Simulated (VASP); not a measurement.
# Which magnetic order does MnSb take?

Aim: compare collinear orders of MnSb. The start is a cell from a database of measured crystal structures.

Method: PBE, spin-polarised, from parallel moments; plane waves and PAW (Mn_pv, Sb), in the first sound run; inputs show where later runs differ, in VASP 6.6.1.

The database entry behind the starting cell differs from later determinations by our own check (a about 0.5 % long), so it need not match the best structure at ambient conditions.

## 1. The structure

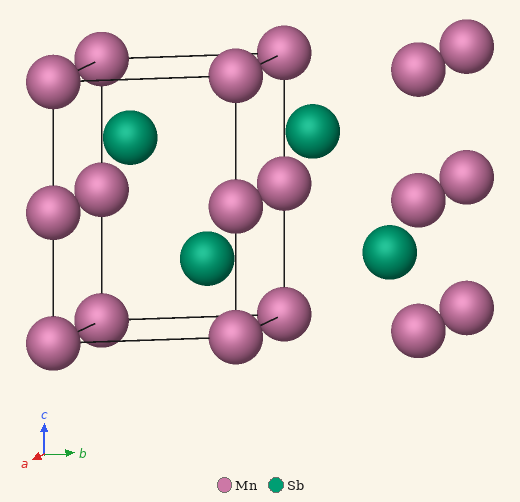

Start, viewed slightly off an axis; manganese pink, antimony teal. 1×2×1 cells are drawn. Some periodic images of atoms are drawn too.

Coordinates:

```xyz
4
Lattice="4.1500 0.0000 0.0000 -2.0750 3.5940 0.0000 0.0000 0.0000 5.7800" Properties=species:S:1:pos:R:3 pbc="T T T"
Mn    0.0000    0.0000    0.0000
Mn    0.0000    0.0000    2.8900
Sb    0.0000    2.3960    1.4450
Sb    2.0750    1.1980    4.3350
```

## 2. Magnetic order, 4 atoms, start order ferro

Each run starts from other signs of the moments at the same geometry and cutoff; gentle mixing helps it keep them. Any wave vector in a name is a fraction of the reciprocal vectors of the first cell as typed.

INCAR

```
SYSTEM = MnSb
PREC = Accurate
ENCUT = 350
EDIFF = 1E-06
NELM = 150
ISMEAR = -1
SIGMA = 0.15
LREAL = .FALSE.
ALGO = Normal
GGA = PE
NBANDS = 27
ISPIN = 2
MAGMOM = 3.5 3.5 0 0
LASPH = .TRUE.
LMAXMIX = 4
LORBIT = 11
LWAVE = .FALSE.
LCHARG = .TRUE.
KPAR = 4
AMIX = 0.2
BMIX = 1E-04
AMIX_MAG = 0.8
BMIX_MAG = 1E-04
```

POSCAR

```
MnSb
1.0
    4.1500000000      0.0000000000      0.0000000000
   -2.0750000000      3.5940054257      0.0000000000
    0.0000000000      0.0000000000      5.7800000000
Mn Sb
2 2
Direct
    0.0000000000      0.0000000000      0.0000000000
    0.0000000000      0.0000000000      0.5000000000
    0.3333333333      0.6666666667      0.2500000000
    0.6666666667      0.3333333333      0.7500000000
```

KPOINTS

```
Automatic mesh
0
Gamma
12 12 8
0 0 0
```

Potentials, in the order of the species: Mn_pv and Sb (PBE family, release 64).

Started as:

```console
$ mpirun -np 4 vasp_std
```

Output:

```text
[banner, memory and clock lines left out]
running    4 mpi-ranks, on    1 nodes
 distrk:  each k-point on    1 cores,    4 groups
 distr:  one band on    1 cores,    1 groups

 POSCAR found type information on POSCAR MnSb
 POSCAR found :  2 types and       4 ions
 LDA part: xc-table for (Slater+PW92), standard interpolation
 POSCAR, INCAR and KPOINTS ok, starting setup
 FFT: planning ... GRIDC
 FFT: planning ... GRID_SOFT
 FFT: planning ... GRID
 WAVECAR not read
 entering main loop
       N       E                     dE             d eps       ncg     rms          rms(c)
DAV:   1     0.249026466997E+03    0.24903E+03   -0.15806E+04 11972   0.991E+02
DAV:   2    -0.146406168256E+02   -0.26367E+03   -0.25342E+03 10764   0.312E+02
DAV:   3    -0.280295712517E+02   -0.13389E+02   -0.13056E+02 11850   0.789E+01
DAV:   4    -0.282889907476E+02   -0.25942E+00   -0.25862E+00 11355   0.108E+01
DAV:   5    -0.282942221473E+02   -0.52314E-02   -0.52310E-02 11466   0.178E+00    0.144E+01
DAV:   6    -0.266466097155E+02    0.16476E+01   -0.10372E+01 11219   0.311E+01    0.850E+00
DAV:   7    -0.264333692793E+02    0.21324E+00   -0.10155E+00 10951   0.107E+01    0.528E+00
DAV:   8    -0.264208733331E+02    0.12496E-01   -0.10960E-01 11013   0.205E+00    0.359E+00
DAV:   9    -0.264058710195E+02    0.15002E-01   -0.89445E-02 11006   0.210E+00    0.149E+00
DAV:  10    -0.264074535523E+02   -0.15825E-02   -0.13209E-02 10929   0.102E+00    0.513E-01
DAV:  11    -0.264061308882E+02    0.13227E-02   -0.52563E-03 11606   0.530E-01    0.131E-01
DAV:  12    -0.264064272356E+02   -0.29635E-03   -0.57843E-04 10955   0.161E-01    0.483E-02
DAV:  13    -0.264064354705E+02   -0.82349E-05   -0.51056E-05 11368   0.381E-02    0.248E-02
DAV:  14    -0.264064391580E+02   -0.36874E-05   -0.66817E-06 10909   0.241E-02    0.154E-02
DAV:  15    -0.264064373570E+02    0.18010E-05   -0.30174E-06  9675   0.118E-02    0.535E-03
DAV:  16    -0.264064384898E+02   -0.11329E-05   -0.63504E-07  5760   0.521E-03    0.260E-03
DAV:  17    -0.264064375329E+02    0.95690E-06   -0.85994E-08  5385   0.227E-03
   1 F= -.26406438E+02 E0= -.26314111E+02  d E =-.184654E+00  mag=     6.6407
```

Elapsed: 56 s, on 4 MPI ranks of Intel Xeon 6975P-C (Granite Rapids), shared host; peak memory 1.2 GiB; 3.6 min of CPU time.

The logs omit lines about the potential files and the build; timing stands in the text.

OUTCAR, selected parts (step 2):

```text
ion  position               nearest neighbor table
   1  0.000  0.000  0.000-   3 2.80   4 2.80   3 2.80   4 2.80   4 2.80   3 2.80   2 2.89   2 2.89

  LATTYP: Found a hexagonal cell.
 ALAT       =     4.1500000000
 C/A-ratio  =     1.3927710843

 Subroutine GETGRP returns: Found 24 space group operations
 (whereof 12 operations were pure point group operations)

The static configuration has the point symmetry D_3d.
 The point group associated with its full space group is D_6h.

 Found     95 irreducible k-points:

   k-points           NKPTS =     95   k-points in BZ     NKDIM =     95   number of bands    NBANDS=     27

   dimension x,y,z NGX =    28 NGY =   28 NGZ =   36
   dimension x,y,z NGXF=    56 NGYF=   56 NGZF=   72

   ENCUT  =  350.0 eV  25.72 Ry    5.07 a.u.   6.33  6.33  8.82*2*pi/ulx,y,z

   NELECT =      36.0000    total number of electrons

 k-points in reciprocal lattice and weights: Automatic mesh
   0.00000000  0.00000000  0.00000000       0.001
   0.08333333  0.00000000  0.00000000       0.005
   0.16666667  0.00000000  0.00000000       0.005
   0.25000000  0.00000000  0.00000000       0.005
   0.33333333  0.00000000  0.00000000       0.005
   0.41666667  0.00000000  0.00000000       0.005
   0.50000000  0.00000000  0.00000000       0.003
   0.08333333  0.08333333  0.00000000       0.005
   0.16666667  0.08333333  0.00000000       0.010
[...]
0.33333333  0.25000000  0.50000000       0.010
   0.33333333  0.33333333  0.50000000       0.002

 average (electrostatic) potential at core
       1 -67.1799       2 -67.1799       3 -84.9980       4 -84.9980

 E-fermi :   7.6524

 spin component 1
 k-point     1 :       0.0000    0.0000    0.0000
  band No.  band energies     occupation
    ...
     15       5.0663      1.00000
     16       5.0663      1.00000
     17       5.8039      1.00000
     18       5.8039      1.00000
     19       7.1443      0.96730
     20       8.1502      0.03495
     21       8.1502      0.03495
     22       9.9251      0.00000
     23       9.9251      0.00000
     24      10.2753      0.00000
    ...

 k-point     2 :       0.0833    0.0000    0.0000
  band No.  band energies     occupation
    ...
     16       5.0835      1.00000
     17       5.7897      1.00000
     18       5.8035      1.00000
     19       7.1249      0.97116
     20       7.5372      0.68315
     21       7.9083      0.15366
     22       9.3985      0.00001
     23      10.0686      0.00000
     24      10.2585      0.00000
     25      11.3966      0.00000
    ...

 k-point     3 :       0.1667    0.0000    0.0000
  band No.  band energies     occupation
    ...
     17       5.7564      1.00000
     18       5.8022      1.00000
     19       6.5153      0.99949
     20       7.0605      0.98104
     21       7.3841      0.85679
     22       8.7126      0.00085
     23      10.1030      0.00000
     24      10.3184      0.00000
     25      11.8550      0.00000
     26      12.8761      0.00000
    ...

 k-point     4 :       0.2500    0.0000    0.0000
  band No.  band energies     occupation
    ...
     17       5.7199      1.00000
     18       5.8003      1.00000
     19       5.8064      1.00000
     20       6.7971      0.99667
     21       6.9219      0.99238
     22       8.0260      0.07652
     23       9.6232      0.00000
     24      10.5160      0.00000
     25      11.5943      0.00000
     26      12.6925      0.00000
    ...

 k-point     5 :       0.3333    0.0000    0.0000
  band No.  band energies     occupation
    ...
     18       5.6900      1.00000
     19       5.7985      1.00000
     20       6.2380      0.99992
     21       6.6379      0.99885
     22       7.4093      0.83491
     23       8.9714      0.00015
     24      10.6426      0.00000
     25      11.3339      0.00000
     26      12.4964      0.00000
     27      12.5684      0.00000

 k-point     6 :       0.4167    0.0000    0.0000
  band No.  band energies     occupation
    ...
     18       5.6693      1.00000
     19       5.7499      1.00000
     20       5.7971      1.00000
     21       6.1594      0.99995
     22       6.9668      0.98976
     23       8.5117      0.00324
     24      10.7115      0.00000
     25      11.2000      0.00000
     26      12.1610      0.00000
     27      12.5375      0.00000

  Total       -1.7375580     -1.7375580     -2.2654982      0.0000000     -0.0000000     -0.0000000
  in kB      -32.2920208    -32.2920208    -42.1036405      0.0000000     -0.0000000     -0.0000000
  external PRESSURE =     -35.5625607 kB  Pullay stress =       0.0000000 kB

  energy-cutoff  :      350.00
  volume of cell :       86.21
      direct lattice vectors                 reciprocal lattice vectors
     4.150000000  0.000000000  0.000000000     0.240963855  0.139120547  0.000000000
    -2.075000000  3.594005426  0.000000000     0.000000000  0.278241094  0.000000000
     0.000000000  0.000000000  5.780000000     0.000000000  0.000000000  0.173010381

 POSITION                                       TOTAL-FORCE (eV/Angst)
 -----------------------------------------------------------------------------------
      0.00000      0.00000      0.00000        -0.000000      0.000000      0.000000
      0.00000      0.00000      2.89000        -0.000000      0.000000      0.000000
     -0.00000      2.39600      1.44500         0.000000      0.000000     -0.000000
      2.07500      1.19800      4.33500        -0.000000      0.000000      0.000000
 -----------------------------------------------------------------------------------
    total drift:                               -0.000000      0.000000      0.000000

  FREE ENERGIE OF THE ION-ELECTRON SYSTEM (eV)
  ---------------------------------------------------
  free  energy   TOTEN  =       -26.4064375329 eV

  energy  without entropy=      -26.2217839073  energy(sigma->0) =      -26.31411072

 total charge
# of ion       s       p       d       tot
------------------------------------------
    1        0.273   6.207   5.032  11.512
    2        0.273   6.207   5.032  11.512
    3        1.141   1.262   0.041   2.444
    4        1.141   1.262   0.041   2.444
--------------------------------------------------
tot          2.828  14.938  10.147  27.913

 magnetization (x)
# of ion       s       p       d       tot
------------------------------------------
    1        0.036   0.026   3.310   3.372
    2        0.036   0.026   3.310   3.372
    3        0.010  -0.146   0.005  -0.130
    4        0.010  -0.146   0.005  -0.130
--------------------------------------------------
tot          0.093  -0.241   6.631   6.484

[... 6 further parts left out ...]
```

The magnetic state follows from one typed start and may not be the lowest.

This step gave:

* electronic cycles: 17
* electrons: 36
* free energy (TOTEN): -26.41 eV
* energy at zero smearing: -26.31 eV
* Fermi energy: 7.652 eV
* moment of the cell, from the last line of the log: 6.64 μB
* metallic: yes

Spin moment in the PAW sphere by atom:

| atom | spin moment in the PAW sphere (μB) |
| --- | --- |
| Mn1 | 3.37 |
| Mn2 | 3.37 |
| Sb3 | -0.13 |
| Sb4 | -0.13 |

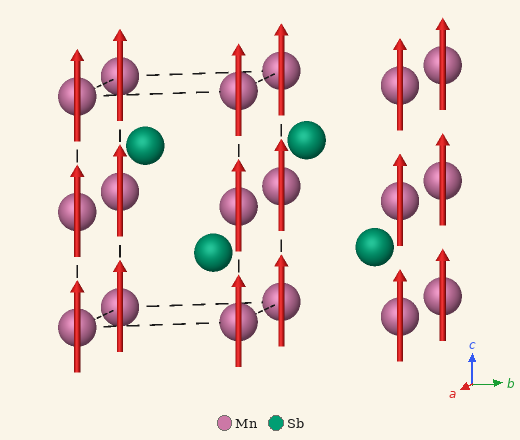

Spin moment in the PAW sphere as arrows, the longest 3.37 μB. Up and down stand for the sign. Arrows give size and sign along the axis of quantisation, drawn up and down the page. 1×2×1 cells are drawn. Some periodic images of atoms are drawn too.

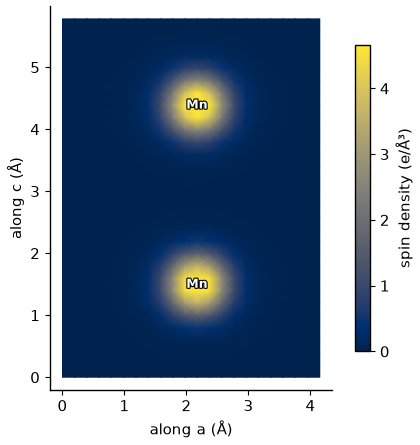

Spin density in the ac plane at fractional y = 0.000, with atoms of Mn within 0.2 Å of it. The map starts off the cell's origin, so that atoms lie inside it.

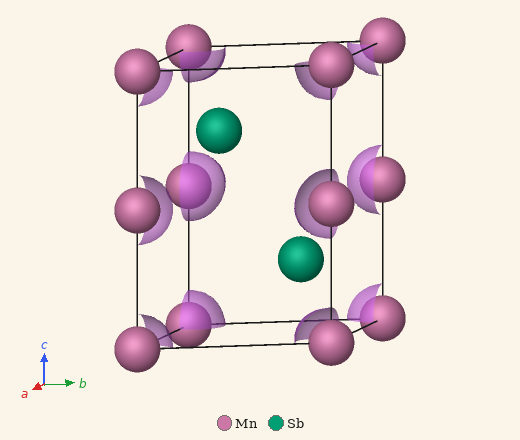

Surface of spin density = 0.41 e/Å³, which holds about 70 % of the integral of its size.

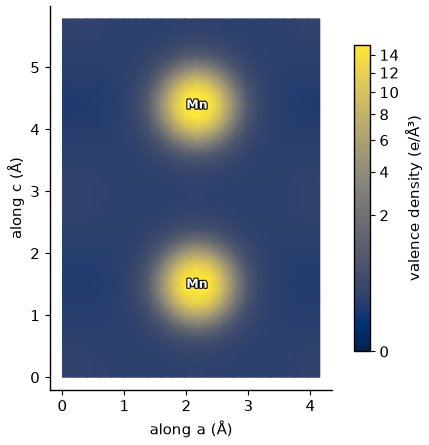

Valence density in the ac plane at fractional y = 0.000, with atoms of Mn within 0.2 Å of it. It is the smooth field of the valence electrons, not physical close to the nuclei. The map starts off the cell's origin, so that atoms lie inside it. The colour scale is stretched toward low values.

The largest moment at the end is 3.37 μB, and the moments of the cell sum to 6.64 μB.

## 3. Magnetic order, 4 atoms, start order antiferro

This step: PBE, spin-polarised, from moments of both signs; plane waves and PAW (Mn_pv, Sb) (VASP 6.6.1).

INCAR: that of step 2 with these lines changed.

```diff
@@ -12,3 +12,3 @@
 ISPIN = 2
-MAGMOM = 3.5 3.5 0 0
+MAGMOM = 3.5 -3.5 0 0
 LASPH = .TRUE.
```

POSCAR is that of step 2.

KPOINTS is that of step 2.

Started as:

```console
$ mpirun -np 4 vasp_std
```

Output:

```text
[... set-up lines as in an earlier step ...]
 entering main loop
       N       E                     dE             d eps       ncg     rms          rms(c)
DAV:   1     0.248822755134E+03    0.24882E+03   -0.15890E+04 11980   0.100E+03
DAV:   2    -0.145298546492E+02   -0.26335E+03   -0.25474E+03 10730   0.313E+02
DAV:   3    -0.279803973624E+02   -0.13451E+02   -0.13130E+02 11752   0.797E+01
DAV:   4    -0.282395826880E+02   -0.25919E+00   -0.25834E+00 11460   0.111E+01
DAV:   5    -0.282448378420E+02   -0.52552E-02   -0.52548E-02 11600   0.180E+00    0.147E+01
DAV:   6    -0.265174677990E+02    0.17274E+01   -0.11472E+01 11339   0.334E+01    0.867E+00
DAV:   7    -0.262376719033E+02    0.27980E+00   -0.19494E+00 11035   0.124E+01    0.514E+00
DAV:   8    -0.262365728150E+02    0.10991E-02   -0.12537E-01 11111   0.217E+00    0.349E+00
DAV:   9    -0.262276562257E+02    0.89166E-02   -0.99036E-02 10926   0.233E+00    0.140E+00
DAV:  10    -0.262286299202E+02   -0.97369E-03   -0.17106E-02 11036   0.133E+00    0.389E-01
DAV:  11    -0.262277041620E+02    0.92576E-03   -0.71117E-03 11834   0.407E-01    0.105E-01
DAV:  12    -0.262279361343E+02   -0.23197E-03   -0.46328E-04 11039   0.155E-01    0.414E-02
DAV:  13    -0.262279457237E+02   -0.95894E-05   -0.43856E-05 11373   0.401E-02    0.231E-02
DAV:  14    -0.262279442888E+02    0.14349E-05   -0.14658E-05 11115   0.300E-02    0.119E-02
DAV:  15    -0.262279438937E+02    0.39508E-06   -0.19700E-06  8783   0.908E-03
   1 F= -.26227944E+02 E0= -.26098980E+02  d E =-.257928E+00  mag=    -0.0000
```

Run time: 46 s. Hardware: 4 MPI ranks; peak memory 1.2 GiB.

From OUTCAR (step 3):

```text
 Found     95 irreducible k-points:

   NELECT =      36.0000    total number of electrons

 E-fermi :   7.6281

 spin component 1
 k-point     1 :       0.0000    0.0000    0.0000
  band No.  band energies     occupation
    ...
     12       5.0237      1.00000
     13       5.0845      1.00000
     14       5.0845      1.00000
     15       6.8386      0.99485
     16       6.8386      0.99485
     17       8.1755      0.02535
     18       8.1755      0.02535
     19       8.3778      0.00671
     20       8.3778      0.00671
     21       9.0586      0.00007
    ...

 k-point     2 :       0.0833    0.0000    0.0000
  band No.  band energies     occupation
    ...
     13       5.0632      1.00000
     14       5.0654      1.00000
     15       6.6206      0.99879
     16       6.8055      0.99586
     17       7.6266      0.50244
     18       7.9266      0.12024
     19       8.4380      0.00450
     20       8.5496      0.00214
     21       9.1083      0.00005
     22      10.0286      0.00000
    ...

 k-point     3 :       0.1667    0.0000    0.0000
  band No.  band energies     occupation
    ...
     13       5.0188      1.00000
     14       5.0367      1.00000
     15       6.0554      0.99997
     16       6.6768      0.99824
     17       6.9288      0.99064
     18       7.6431      0.47507
     19       8.3686      0.00713
     20       8.6531      0.00108
     21       9.1046      0.00005
     22       9.4408      0.00001
    ...

 k-point     4 :       0.2500    0.0000    0.0000
  band No.  band energies     occupation
    ...
     14       5.0089      1.00000
     15       5.5869      1.00000
     16       6.4164      0.99969
     17       6.4268      0.99967
     18       7.4827      0.72500
     19       8.1426      0.03137
     20       8.6564      0.00105
     21       8.9104      0.00019
     22       9.0332      0.00009
     23      10.3283      0.00000
    ...

  Total       -2.1604052     -2.1604052     -2.1984424      0.0000000     -0.0000000      0.0000000
  in kB      -40.1505159    -40.1505159    -40.8574261      0.0000000     -0.0000000      0.0000000
  external PRESSURE =     -40.3861526 kB  Pullay stress =       0.0000000 kB

 POSITION                                       TOTAL-FORCE (eV/Angst)
 -----------------------------------------------------------------------------------
      0.00000      0.00000      0.00000         0.000000      0.000000      0.000000
      0.00000      0.00000      2.89000         0.000000      0.000000      0.000000
     -0.00000      2.39600      1.44500        -0.000000     -0.000000     -0.000000
      2.07500      1.19800      4.33500         0.000000      0.000000      0.000000
 -----------------------------------------------------------------------------------
    total drift:                               -0.000000      0.000000      0.000000

  FREE ENERGIE OF THE ION-ELECTRON SYSTEM (eV)
  ---------------------------------------------------
  free  energy   TOTEN  =       -26.2279438937 eV

  energy  without entropy=      -25.9700157775  energy(sigma->0) =      -26.09897984

 total charge
# of ion       s       p       d       tot
------------------------------------------
    1        0.272   6.208   5.036  11.516
    2        0.272   6.208   5.036  11.516
    3        1.136   1.258   0.044   2.439
    4        1.136   1.258   0.044   2.439
--------------------------------------------------
tot          2.816  14.933  10.160  27.909

 magnetization (x)
# of ion       s       p       d       tot
------------------------------------------
    1        0.039   0.040   3.217   3.295
    2       -0.039  -0.040  -3.217  -3.295
    3        0.000   0.000   0.000   0.000
    4        0.000   0.000   0.000   0.000
--------------------------------------------------
tot          0.000   0.000  -0.000  -0.000

[... 9 parts as in an earlier step ...]

[... 4 further parts left out ...]
```

This step gave:

```yaml
electronic_cycles: 15
free_energy_toten: -26.23 eV
energy_at_zero_smearing: -26.10 eV
fermi_energy: 7.628 eV
```

Spin moment in the PAW sphere by atom:

| atom | spin moment in the PAW sphere (μB) |
| --- | --- |
| Mn1 | 3.29 |
| Mn2 | -3.29 |
| Sb3 | 0.00 |
| Sb4 | 0.00 |

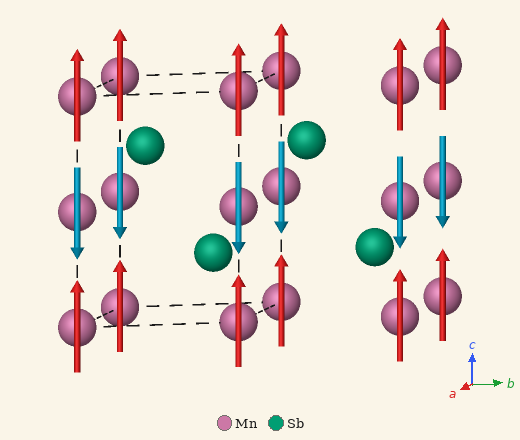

Spin moment in the PAW sphere as arrows, the longest 3.29 μB. Up and down stand for the sign. Arrows give size and sign along the axis of quantisation, drawn up and down the page. The two directions have two colours. 1×2×1 cells are drawn. Some periodic images of atoms are drawn too.

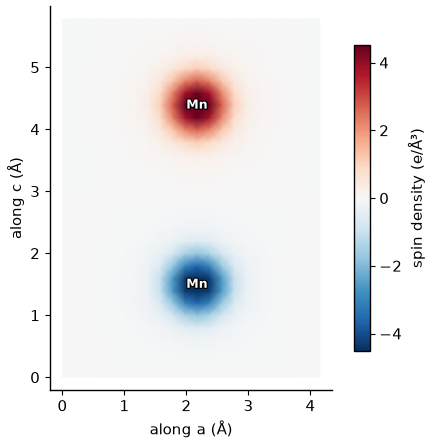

Spin density in the ac plane at fractional y = 0.000, with atoms of Mn within 0.2 Å of it. The map starts off the cell's origin, so that atoms lie inside it.

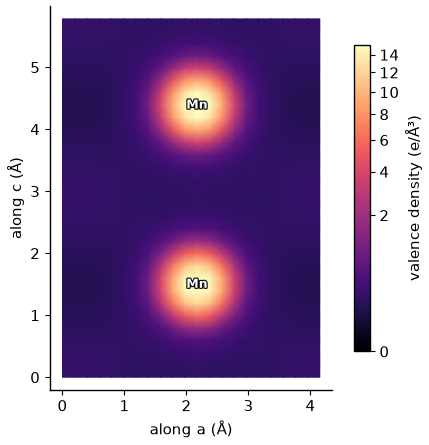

Valence density in the ac plane at fractional y = 0.000, with atoms of Mn within 0.2 Å of it. It is the smooth field of the valence electrons, not physical close to the nuclei. The map starts off the cell's origin, so that atoms lie inside it. The colour scale is stretched toward low values.

The largest moment at the end is 3.29 μB, and the moments of the cell sum to 0.00 μB.

(Continued in part 2 of 4.)

[Lines on the potential files, build, host, timing and source positions are cut from VASP's logs without a mark.]

[Logs are printed without paths, hosts, clocks, repeated set-up lines and the standing remarks that a program may print on its own settings, such as how far it seeks lower states.]

[Hosts, paths, dates, database ids (printed as entryN), source tags and the programs' standing remarks are cut or masked in the printed files.]

[Runs that stopped without an error message from VASP are left out.]

[In band tables of VASP the shares of atoms and orbitals are scaled to a sum of 1 inside the atoms' spheres.]
